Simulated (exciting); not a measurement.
## ScSi₂: 7 runs along one coordinate

System: ScSi₂ (P6/mmm, 3 atoms in the cell).
Method: Kohn-Sham DFT of a periodic cell, RPBE, all-electron LAPW+lo, shipped species files, no spin polarisation (exciting sodium).

The 7 runs differ only in the geometry, by an even scaling of the cell at fixed fractional positions. The structure derives from an entry of the Crystallography Open Database.

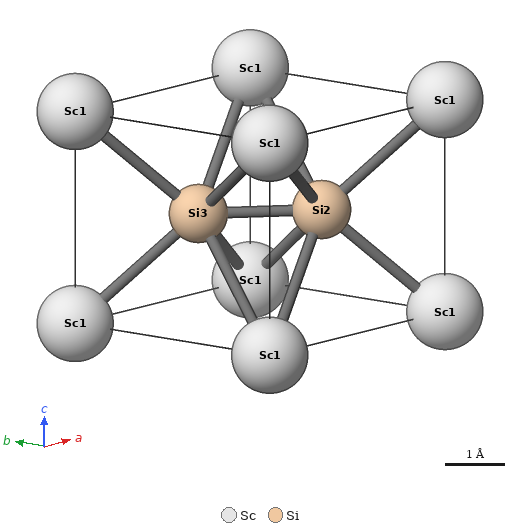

Figure 1. The structure of run 4 (ball-and-stick view of the cell of the calculation, seen at an oblique angle; atoms are numbered from 1 in the order of the input).

## Input of run 4
```
<input>
  <title>ScSi2</title>
  <structure speciespath="./" tshift="false">
    <crystal scale="1.88972612463">
      <basevect>3.660000000000 0.000000000000 0.000000000000</basevect>
      <basevect>-1.830000000000 3.169652977900 0.000000000000</basevect>
      <basevect>0.000000000000 0.000000000000 3.870000000000</basevect>
    </crystal>
    <species speciesfile="Sc.xml" rmt="2">
      <atom coord="0.000000000000 0.000000000000 0.000000000000"/>
    </species>
    <species speciesfile="Si.xml" rmt="1.91">
      <atom coord="0.666666666700 0.333333333300 0.500000000000"/>
      <atom coord="0.333333333300 0.666666666700 0.500000000000"/>
    </species>
  </structure>
  <groundstate do="fromscratch" ngridk="4 4 3" rgkmax="8.6" gmaxvr="14" lmaxapw="10" lmaxmat="10" lmaxvr="8" stype="Methfessel-Paxton 1" swidth="0.00036749" nempty="16" ValenceRelativity="iora*" epsengy="1e-05" epspot="1e-05" maxscl="60" outputlevel="low">
    <libxc exchange="XC_GGA_X_RPBE" correlation="XC_GGA_C_PBE"/>
  </groundstate>
</input>
```

Command:
```bash
OMP_NUM_THREADS=1 exciting_smp
```

Run 5 has the same physical settings and fractional positions; its lattice vectors (Å) are:
```
   3.684239    0.000000    0.000000
  -1.842120    3.190645    0.000000
   0.000000    0.000000    3.895630
```

## Results, with one run withheld

| run | volume per atom (Å³) | free energy per atom, from the lowest run given (meV) |
| --- | --- | --- |
| 1 | 14.067 | 324.63 |
| 2 | 14.367 | 250.18 |
| 3 | 14.666 | 184.75 |
| 4 | 14.965 | 127.71 |
| 5 | 15.265 | ? |
| 6 | 15.564 | 35.89 |
| 7 | 15.863 | 0.00 |

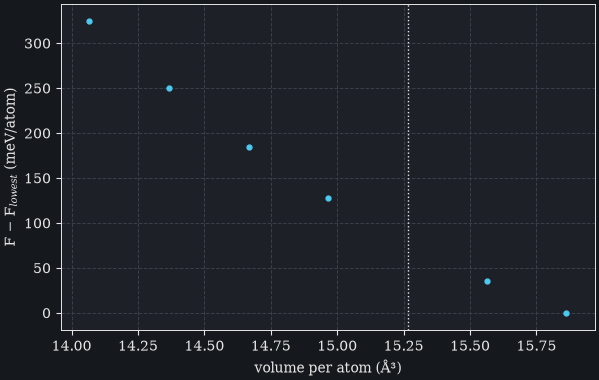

Figure 2. Free energy per atom of the runs given; the dotted line marks run 5.

Estimate the energy of run 5 from the others.

A cubic polynomial in V^(−2/3) (the Birch–Murnaghan form), fitted to the 6 runs given, misses them by at most 0.07 meV per atom. With x = V^(−2/3) − 0.16520 Å⁻², it reads F = 140.74 + 24867 x + 6.0738e+05 x² − 1.1602e+06 x³ (meV per atom). At run 5 it gives 78.17 meV per atom, and the run itself gives 78.36. The fit has no minimum inside this range.

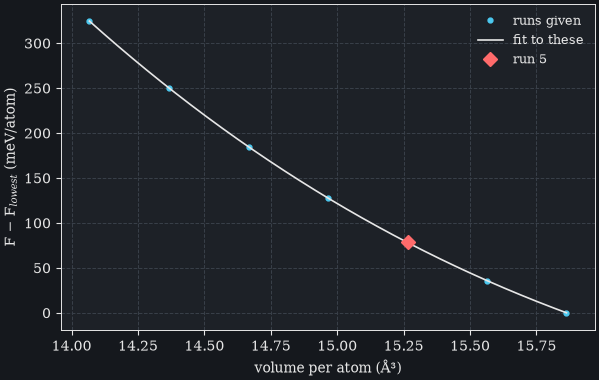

Figure 3. The fit and the withheld run.

## Some lines of the output (run 5)
```
[...]
 DOS at Fermi energy (states/Ha/cell)       :       830.62048501
 Absolute change in total energy   (target) :  0.114405E-03  ( 0.100000E-04)
 Total energy                               :     -1344.69912853
 Fermi energy                               :         0.37860726
 DOS at Fermi energy (states/Ha/cell)       :       830.65276672
 Absolute change in total energy   (target) :  0.133420E-04  ( 0.100000E-04)
 Total energy                               :     -1344.69913337
 Fermi energy                               :         0.37860725
 DOS at Fermi energy (states/Ha/cell)       :       830.64371074
 Absolute change in total energy   (target) :  0.484431E-05  ( 0.100000E-04)
 Total energy                               :     -1344.69913327
 DOS at Fermi energy (states/Ha/cell)       :       830.63341780
 Absolute change in total energy   (target) :  0.106732E-06  ( 0.100000E-04)
 DOS at Fermi energy (states/Ha/cell)       :       830.63294094
```

Notes: The k-point mesh is coarse for a cell of this size, so the results may not be converged.

Run times: 7 timed runs behind this (RPBE equation of state; inputs of 3 atoms) needed 49 to 62 s of wall time each (median 54 s), on one thread of Intel Xeon Platinum 8488C (Sapphire Rapids). The hosts were shared, so the times are rough.
